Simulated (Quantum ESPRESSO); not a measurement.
The S K edge of atom 2 in ThS (Fm-3m), with 6 Th at 2.84 Å (octahedral, site symmetry m-3m), was computed in 2 ways: excited-electron core hole (neutral cell) and no core hole. Program and functional: Quantum ESPRESSO XSpectra, LDA, without spin-orbit coupling, Lorentzian half width 0.3 eV up to 4 eV, rising linearly to 2.5 eV at 25 eV; cells of 2 and 8 atoms (the run without a hole in the smaller).

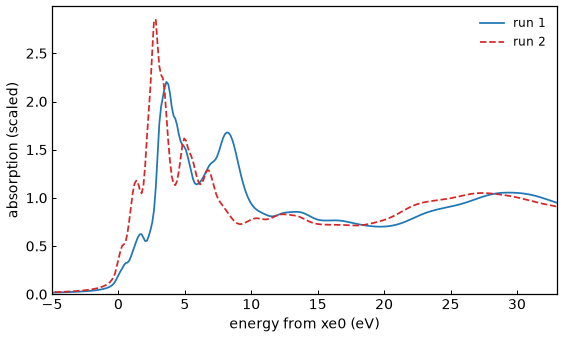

Each run is counted from its own lowest empty level or Fermi level and scaled to a mean of 1 over its first 20 eV.

Question: Which run is which?

Run 1: no core hole (area from −2 to 6 eV 6.9, main maxima 1.6 eV (0.62), 3.6 eV (2.20), 8.2 eV (1.68) and 13.4 eV (0.86)). Run 2: excited-electron core hole (neutral cell) (area from −2 to 6 eV 8.9, main maxima 1.3 eV (1.18), 2.8 eV (2.85), 5.0 eV (1.62) and 6.7 eV (1.29)). With each curve scaled to its own mean, the area from −2 to 6 eV with the hole is 8.9 against 6.9, and the centre of weight from −1 to 20 eV moves by -0.7 eV: the hole pulls the absorber's empty states down.

Measured cost of this study's runs, whether or not they are used above (LDA, ThS, cutoff 88 Ry), on shared hosts:

| program | run | atoms | k-mesh | core hole | hardware | wall time |
| --- | --- | --- | --- | --- | --- | --- |
| Quantum ESPRESSO's pw.x | SCF | 2 | 8×8×8 | – | 4 MPI ranks of Arm Neoverse N1 | 31 s |
| Quantum ESPRESSO's xspectra.x | a stored spectrum broadened anew | 2 | 8×8×8 | – | 1 thread of Arm Neoverse N1 | 7.6 s |
| Quantum ESPRESSO's pw.x | SCF | 8 | 5×5×5 | XCH | 4 MPI ranks of Arm Neoverse N1 | 3.1 min |
| Quantum ESPRESSO's xspectra.x | a stored spectrum broadened anew | 8 | 5×5×5 | XCH | 1 thread of Arm Neoverse N1 | 3 s |

Each time is that of one step. Some steps read the files of earlier runs, which need not all be listed here.

[Hosts, paths, dates, database ids (printed as entryN), source tags and the programs' standing remarks are cut or masked in the printed files.]

[Lists of maxima count a maximum above −3 eV only where it reaches 4 % of the highest in the window and stands out from its surroundings by 2 % of it (1.5 % where it reaches 55 %); shoulders and weaker maxima are passed over, and of the rest the first, up to two pre-edge ones and the few strongest are named.]

[This study's Quantum ESPRESSO runs used version 7.5.]
